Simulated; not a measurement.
# RbBr: n-type power factor against doping

RbBr (space group Fm3̄m, No. 225); a = 6.854 Å, at 600 K. Bands from Quantum ESPRESSO (PBE, 16 × 16 × 16 k-points) were interpolated to a fine mesh. Transport follows from them with one relaxation time τ for all states and with bands that stay as they are when carriers are added.

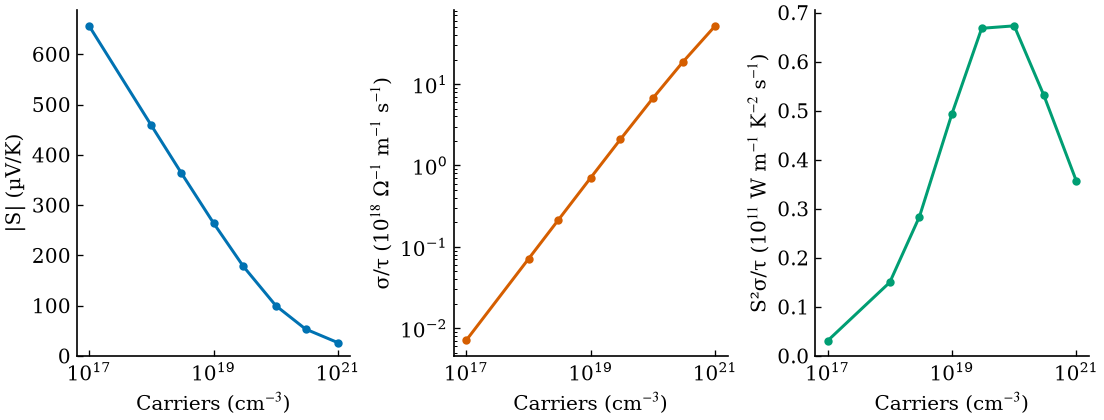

|S| falls with doping while the conductivity rises, so their combination S²σ has a best doping. Of the dopings shown, 10²⁰ cm⁻³ gives the largest S²σ/τ, 6.73 × 10¹⁰ W m⁻¹ K⁻² s⁻¹, with |S| = 100 µV/K. To turn this into a power factor one needs τ, which these bands don't give: with τ = 10 fs it would be 6.7 µW cm⁻¹ K⁻². A crystal with so wide a gap can hardly be doped like this; the curves show what its bands alone would give. The runs have no spin–orbit coupling.

Unless a measurement is named, the values are calculated.

Measured cost of this study's runs, whether or not they are used above (Quantum ESPRESSO's pw.x, PBE, RbBr, 2 atoms, cutoff 46 Ry), all on 4 MPI ranks of Intel Xeon Platinum 8559C (Emerald Rapids), shared host:

| run | k-mesh | dense mesh | wall time |
| --- | --- | --- | --- |
| SCF | 4×4×4 | – | 2.3 s |
| SCF | 6×6×6 | – | 3.4 s |
| states at fixed density | 16×16×16 | 16×16×16 | 14 s |
| bands at fixed density | – | – | 11 s |

Each time is that of one step. Some steps read the files of earlier runs, which need not all be listed here.

[This study's Quantum ESPRESSO runs used version 7.5.]
